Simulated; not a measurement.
# Na2MoO4 (Fd-3m): Na_i (6-fold void), q = −1, part 2 of 2

One charge state (−1) of a self-interstitial in Na2MoO4 (Fd-3m), run in a cell of 56 host atoms with 1 Na put in.

Plane-wave PAW DFT, PBEsol; relaxation and single points of a defect supercell at fixed charge in a uniform background.

So far: The structure; Relaxing the atoms, PBEsol.

## Step 2: Relaxing the atoms, PBEsol (continued)

Level of this step: plane-wave PAW DFT, PBEsol; relaxation of all atoms of a defect supercell at fixed charge in a uniform background.

Relaxation path:

| step | energy less that of the first step (eV) | largest force component (eV/Å) |
| --- | --- | --- |
| 1 | 0.0000 | 5.9772 |
| 2 | -3.2721 | 2.1685 |
| 3 | -4.3982 | 0.4956 |
| 4 | -4.5552 | 0.4031 |
| 5 | -4.4369 | 0.9076 |
| 6 | -4.6062 | 0.1048 |
| 7 | -4.6096 | 0.0348 |
| 8 | -4.6097 | 0.0246 |
| 9 | -4.6100 | 0.0107 |

Relaxation step 5 was tried and not accepted.

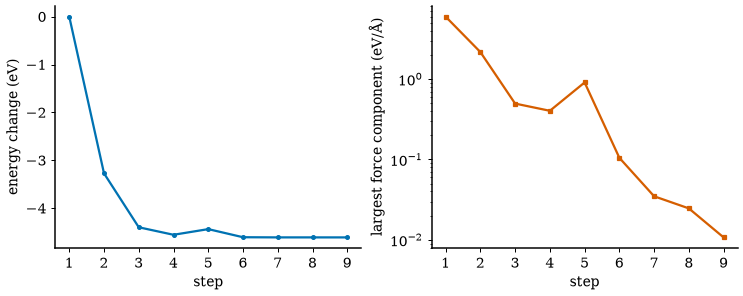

Energy and largest force along the relaxation.

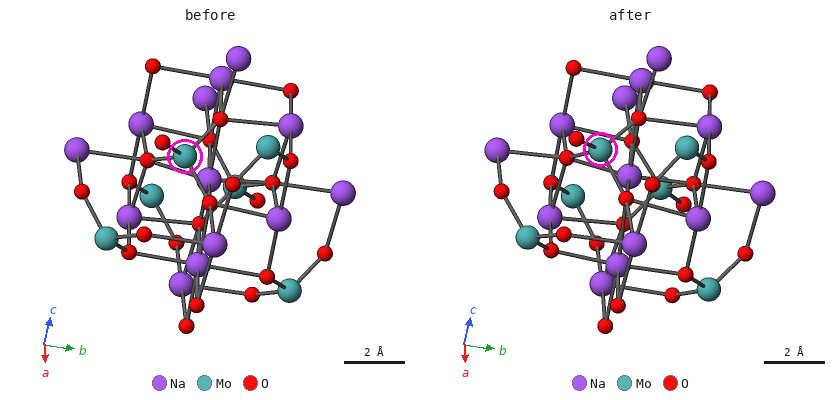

Before and after: the atoms that start within 5 Å of the centre. Mo20, which moves most, is ringed if it is among them.

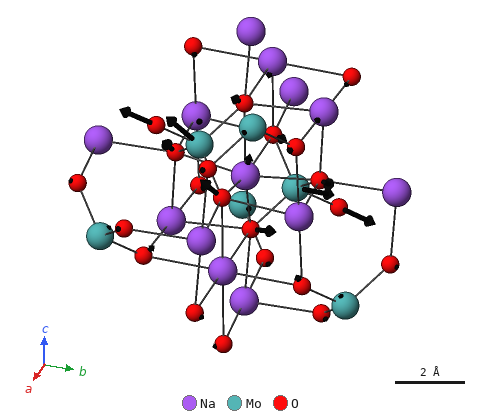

Displacements in the relaxation from the typed sites near the centre, exaggerated, the mean shift taken out; the longest in the cell stands for 0.49 Å.

The atoms that moved most (Å, from the sites as typed, ahead of the random displacement, the mean shift of all atoms taken out):

| atom | dx | dy | dz | length |
| --- | --- | --- | --- | --- |
| Mo20 | 0.226 | -0.248 | 0.360 | 0.492 |
| Mo22 | -0.357 | 0.252 | -0.224 | 0.491 |
| O39 | 0.284 | -0.284 | 0.276 | 0.487 |
| O46 | -0.275 | 0.285 | -0.284 | 0.487 |
| O54 | -0.206 | 0.173 | -0.109 | 0.290 |
| O36 | 0.108 | -0.170 | 0.207 | 0.289 |
| O49 | 0.144 | -0.074 | 0.177 | 0.240 |
| O26 | -0.171 | 0.072 | -0.140 | 0.232 |

The largest force component ends at 0.0107 eV/Å, within the tolerance of 0.02 eV/Å. The energy fell by 4.61 eV, counted from the randomly displaced start.

Neighbours of Na57 at the end:

| atom | distance (Å) |
| --- | --- |
| O54 | 2.213 |
| O36 | 2.215 |
| O49 | 2.270 |
| O26 | 2.275 |
| O42 | 2.364 |
| O30 | 2.368 |
| Mo20 | 2.462 |
| Mo22 | 2.462 |

## Step 3: Levels and charges at this geometry

Defect states can disperse in a cell of this size, so the energy is taken again at a 2×2×2 shifted mesh, on the relaxed structure. This run also reports how far each state near the gap is spread, and the spin density at the nuclei.

The sampling is now a 2×2×2 shifted mesh.

qm1_M2.point/input.yaml

```yaml
crystal:
  checkpoint: "../qm1_M2.relax.run"
  host: checkpoint
total_charge: -1
basis:
  ecutwfc: 420
  xc_grid: 2
hamiltonian:
  xc: pbesol
kpoints:
  mp_grid: { grid: [2, 2, 2], shift: [0.5, 0.5, 0.5] }
magnetization:
  spin_polarized: true
  initial_magnetization: 2
  spin_locking: { lock_magnetization: hard }
scf:
  occupations: { method: fermi_dirac, width: 0.01 }
  max_iter: 60
output:
  forces: true
  eigenvalues: true
  charged_corrections:
    epsilon: 2.94
    static_epsilon: 6.43
    defect_position: [0.397476, 0.625, 0.352524]
  eigenstates: { localisation: true }
  populations: true
  efg: {}
checkpoint:
  read: "../qm1_M2.relax.run"
  write: "../qm1_M2.point.run"
  compress: false
  write_wavefunctions: false
  write_every: 100000
```

Started as:

```
dft run input.yaml --threads 4 --pin off --max-ram 7536MiB --backend cpu --events-out ev --progress --plain --runs-dir out
```

Numbers of over 12 decimals in the logs are rounded to 6 here.

The program printed:

```text
[...]
crystal.checkpoint: the structure is that of <dir>, a `relax` run, at its step 9: its result, under pbesol at a charge of -1 e; 57 atoms read, 0 with a starting moment; crystal.structure_sha256 for this input is
Mo: output.efg is read without spin–orbit coupling, which moves field gradients at and beside such atoms by some per cent and up to a factor of two; PAW files take it under magnetization.noncollinear and magnetization.spin_orbit
[...]
Crystal: 57 atoms, lattice volume = 750.032 Å³
Basis set: ecut = 420 eV, 14771 PW (Γ), exchange–correlation on 128×128×128 points (8 copies of the dense FFT grid, shifted against one another)
Bands: 287, of which v1, the nominal top of the filled ones, is band 229 counted from 1 (228 counted from 0)
Symmetry: 1 space group operations
[...]
k-points: 4 of 8 (time reversal used)
[...]
Stability of the state it starts from, as read at its close in the collinear treatment: not read negative (Ritz values of 1 − χ₀K, real part plus size of imaginary part, from 1.0 to 1.2, by its mixing steps under no symmetry); [...]
Starting moments: Σ|m| = 2 μB on 57 of 57 sites; this step starts from the density that it was given
[...]
iter 1 solved again at ethr=3.77e-6 eV; its pass at ethr=3.10e-3 eV (dr2=1.72e-2 eV) is discarded
[...]
SCF iter  11: F=-82240.030922 eV  HF=-82240.030922 eV  |F-HF|=1.65e-8  |Δ(HF+E_count)|=   1.62e-8  Δρ=9.62e-7 (↑9.62e-7 ↓8.43e-7)  dr2=2.46e-8  dr2_m=9.71e-10  M=2.000 μB ∫|m|=2.106 μB  ethr=7.16e-12  ⟨swp⟩=3.0  Hψ=5194  notcnv=0
SCF 1 converged in 11 iterations: F = -82240.030922 eV  dr2 = 2.46e-8
[...]
SCF converged after 11 iterations
[...]
Magnetization: 2.0000 μB (230.0000 up, 228.0000 down)
Absolute magnetization: 2.1148 μB (∫|ρ↑−ρ↓|, with the PAW one-centre terms)
[...]
Per-site moments (μB) at R_I (Å): [(0.00042501, 0.919450), (0.00138067, 0.976554), (0.000425232, 0.919350), [... 54 left out ...]
Free energy (F): -82240.030922 eV
[...]
Internal energy: -82240.030204 eV  (E = F + TS)
E sigma→0 (E₀):  -82240.030563 eV
Entropy (-TS):   -0.000718 eV (-0.013 meV/atom)
Fermi energy:    8.723388 (↑ 8.723641, ↓ 6.901322) eV
[...]
--- Forces (eV/Å), atoms counted from 1 ---
  atom   1  Na    -0.00036952     0.00401092     0.00020799
  atom   2  Na    -0.00462913    -0.00006691     0.00432248
  [... 1 atom left out ...]
  atom   4  Na     0.00356331     0.00009967    -0.00318407
  [... 15 atoms left out ...]
  atom  20  Mo    -0.01184711    -0.00384964     0.03765748
  [... 1 atom left out ...]
  atom  22  Mo    -0.03162111    -0.00074940     0.01417539
  [... 3 atoms left out ...]
  atom  26  O      0.02065841     0.00950762     0.01749292
  [... 3 atoms left out ...]
  atom  30  O     -0.00277706     0.00095167    -0.00073230
  [... 5 atoms left out ...]
  atom  36  O      0.01331603     0.00094897    -0.01557679
  [... 5 atoms left out ...]
  atom  42  O      0.00333038     0.00617589    -0.00257424
  [... 6 atoms left out ...]
  atom  49  O     -0.02419329    -0.01332002    -0.02915580
  [... 4 atoms left out ...]
  atom  54  O      0.00987845     0.00241617    -0.01050175
  [... 2 atoms left out ...]
  atom  57  Na     0.00481098     0.00090681    -0.00528546
  max |Σ_I F_I| component: 1.30e-4 eV/Å
--- PAW observables at the nuclei: V_zz in 10²¹ V/m², potentials from the cell's mean, atoms counted from 1 ---
  [... 6 lines on atoms farther from the defect left out ...]
  atom   4  Na V_zz =    -1.089389   η = 0.9515   by run symmetry: allowed
            electrostatic potential = -978.648119 V   contact ρ = 5876.247842 e/Å³   contact ρ_s (e/Å³): all electrons +0.233714, valence +0.227865
  [... 30 lines on atoms farther from the defect left out ...]
  atom  20  Mo V_zz =    -8.641971   η = 0.7833   by run symmetry: allowed
[...]
atom  22  Mo V_zz =    -8.626512   η = 0.7926   by run symmetry: allowed
[...]
atom  26  O  V_zz =    +4.213757   η = 0.5716   by run symmetry: allowed
[...]
atom  30  O  V_zz =    +2.805725   η = 0.7262   by run symmetry: allowed
[...]
atom  36  O  V_zz =    +4.750367   η = 0.5714   by run symmetry: allowed
[...]
atom  42  O  V_zz =    +2.841408   η = 0.7111   by run symmetry: allowed
[...]
atom  49  O  V_zz =    +4.247411   η = 0.5702   by run symmetry: allowed
[...]
atom  54  O  V_zz =    +4.782972   η = 0.5719   by run symmetry: allowed
[...]
atom  57  Na V_zz =    -0.154662   η = 0.5600   by run symmetry: allowed
[...]
--- Charged-cell corrections in eV (Makov–Payne, q = -1.000 e, ε = 2.940 of the electrons, 6.430 with the ions) ---
[...]
E_corr1          = +0.764750  (monopole, q²α_M/2εL)
  F Makov-Payne    = n/a  (the rows are of the electrons' constant alone; dft place-levels tells what screens the charge)
[...]
--- Band table (eV; the first three rows and the last of 8) ---
[...]
[... further k-points left out ...]
--- Löwdin populations: 57 sites ---
  site symbol       q [e]    m [muB]
     0     Na      8.2650     0.0026
     1     Na      8.2626     0.0064
  [... 1 atom left out ...]
     3     Na      8.2736     0.0227
  [... 15 atoms left out ...]
    19     Mo     12.6244     0.5704
  [... 1 atom left out ...]
    21     Mo     12.6251     0.5743
  [... 3 atoms left out ...]
    25      O      6.8067     0.0604
  [... 3 atoms left out ...]
    29      O      6.7975     0.0206
  [... 5 atoms left out ...]
    35      O      6.8103     0.0705
  [... 5 atoms left out ...]
    41      O      6.7984     0.0216
  [... 6 atoms left out ...]
    48      O      6.8058     0.0613
  [... 4 atoms left out ...]
    53      O      6.8110     0.0711
  [... 2 atoms left out ...]
    56     Na      8.2541     0.0035
  spilling = 0.004771 (of n_electrons = 458.000000)
```

Wall time 59 s (4 threads of Intel Xeon 6975P-C (Granite Rapids), shared host); peak memory 4.3 GiB.

In the SCF lines HF is the Harris–Foulkes energy and dr2 the Hartree energy of the density residual, in eV; the loop may stop once dr2 is under the threshold and the program's other checks hold. Hψ counts applications of the Hamiltonian.

Under PBEsol at a 2×2×2 shifted mesh the largest force component on this structure is 0.05 eV/Å.

States next to the filling edge at the first k-point, on the run's own zero (eigenstates.tsv). The participation number counts the atoms that a state is spread over, of 57; bands count from 0.

| spin | band | energy (eV) | occupation | participation | largest share on | share |
| --- | --- | --- | --- | --- | --- | --- |
| down | 222 | 4.534 | 1.00 | 11.4 | O36 | 0.16 |
| down | 223 | 4.574 | 1.00 | 10.3 | O49 | 0.18 |
| down | 224 | 4.608 | 1.00 | 8.4 | O26 | 0.21 |
| down | 225 | 4.662 | 1.00 | 9.5 | O54 | 0.19 |
| down | 226 | 4.919 | 1.00 | 6.5 | O36 | 0.20 |
| down | 227 | 4.994 | 1.00 | 6.5 | O54 | 0.22 |
| down | 228 | 8.807 | 0.00 | 15.1 | Mo17 | 0.14 |
| down | 229 | 8.813 | 0.00 | 13.9 | Mo24 | 0.15 |
| down | 230 | 8.879 | 0.00 | 13.1 | Mo17 | 0.17 |
| down | 231 | 8.886 | 0.00 | 16.2 | Mo18 | 0.12 |
| down | 232 | 8.933 | 0.00 | 13.2 | Mo19 | 0.17 |
| up | 224 | 4.566 | 1.00 | 8.9 | O26 | 0.21 |
| up | 225 | 4.612 | 1.00 | 9.8 | O54 | 0.19 |
| up | 226 | 4.776 | 1.00 | 7.0 | O49 | 0.19 |
| up | 227 | 4.855 | 1.00 | 7.1 | O54 | 0.19 |
| up | 228 | 8.625 | 1.00 | 7.9 | Mo20 | 0.24 |
| up | 229 | 8.651 | 1.00 | 10.5 | Mo22 | 0.21 |
| up | 230 | 8.776 | 0.01 | 13.9 | Mo24 | 0.15 |
| up | 231 | 8.792 | 0.00 | 17.6 | Mo17 | 0.12 |
| up | 232 | 8.823 | 0.00 | 18.4 | Mo21 | 0.10 |
| up | 233 | 8.864 | 0.00 | 17.8 | Mo17 | 0.11 |
| up | 234 | 8.920 | 0.00 | 17.4 | Mo23 | 0.11 |

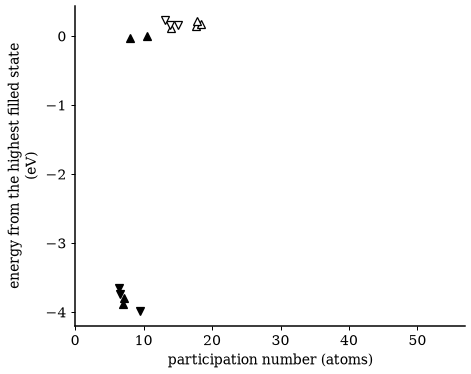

States next to the filling edge at the first k-point: energy against spread. Filled marks are occupied, open marks empty; triangles up and down are the spins.

Under PBEsol at the first k-point of a 2×2×2 shifted mesh, the highest filled state is spin up, spread over 10 of 57 atoms, and the lowest empty one, 0.12 eV above it, is spin up, spread over 14 of 57 atoms.

Löwdin populations of the atoms near the centre, and their excess over far atoms of the same element, which can also hold differences between inequivalent host sites (the log counts sites from 0):

| atom | distance from the centre (Å) | electrons | excess |
| --- | --- | --- | --- |
| Na57 | 0.13 | 8.254 | -0.010 |
| O54 | 2.14 | 6.811 | 0.108 |
| O36 | 2.15 | 6.810 | 0.107 |
| O26 | 2.28 | 6.807 | 0.103 |
| O49 | 2.29 | 6.806 | 0.103 |
| O42 | 2.45 | 6.798 | 0.095 |
| O30 | 2.46 | 6.797 | 0.094 |
| Mo22 | 2.47 | 12.625 | 0.177 |

The largest moments in the atoms' spheres: Mo22 0.31, Mo20 0.31, O54 0.05, O36 0.05, O49 0.04, O26 0.04 μB.

Isotropic hyperfine couplings from the contact spin densities (Fermi contact term with core polarisation, no dipolar part), the largest:

| atom | isotope | distance from the centre (Å) | contact spin density (e/Å³) | A (MHz) |
| --- | --- | --- | --- | --- |
| Mo22 | 95Mo | 2.47 | -1.26 | 27.3 |
| Mo20 | 95Mo | 2.49 | -1.25 | 27.2 |
| Na4 | 23Na | 2.94 | 0.234 | 20.5 |
| Na9 | 23Na | 3.06 | 0.195 | 17.1 |
| Na8 | 23Na | 3.06 | 0.192 | 16.8 |
| Na5 | 23Na | 3.31 | 0.0919 | 8.1 |
| Na10 | 23Na | 3.31 | 0.0886 | 7.8 |
| Na2 | 23Na | 3.44 | 0.0698 | 6.1 |
| O36 | 17O | 2.15 | 0.0945 | -4.2 |
| O54 | 17O | 2.14 | 0.0945 | -4.2 |

## Step 4: Summary of results

```json
{
 "charge": "−1",
 "total moment": "2.00 μB, locked in the input",
 "energy gained in the first finished relaxation of this state as set up": "4.61 eV, from the start as set up",
 "largest displacement from the places given at the start": "0.49 Å",
 "neighbours of Na57": "O 2.21, O 2.22, O 2.27, O 2.28, O 2.36, O 2.37 Å",
 "highest filled state at the first k-point": "spin up, spread over 10 of 57 atoms",
 "lowest empty state at the first k-point": "0.12 eV above it, spin up, spread over 14 of 57 atoms",
 "largest contact hyperfine coupling": "27 MHz (95Mo, Mo22)"
}
```

At charge −1 the cell relaxes by 4.61 eV from its start (a figure that depends in part on that start) in its first finished relaxation; after the last one (PBEsol) atoms stand up to 0.49 Å from the places given at the start; at the first k-point the highest filled state is spread over 10 of 57 atoms and the lowest empty one lies 0.12 eV above it. The energy fell by 4.610 eV from the randomly displaced start; against the sites as typed, Mo20 ends farthest off, by 0.49 Å, once the mean shift is taken out. Keep in mind: PBEsol makes the gap too small and tends to spread out bound carriers.

[Logs are printed without paths, hosts, clocks, repeated set-up lines and the standing remarks that a program may print on its own settings, such as how far it seeks lower states.]

[Hosts, paths, dates, database ids (printed as entryN), source tags and the programs' standing remarks are cut or masked in the printed files.]

[A defect's name tells the site on which it was built; relaxed atoms can leave that site.]

[For some hosts the program warned that the k-mesh of the response run may be too coarse for force constants and the static dielectric constant; such warnings are not shown here.]
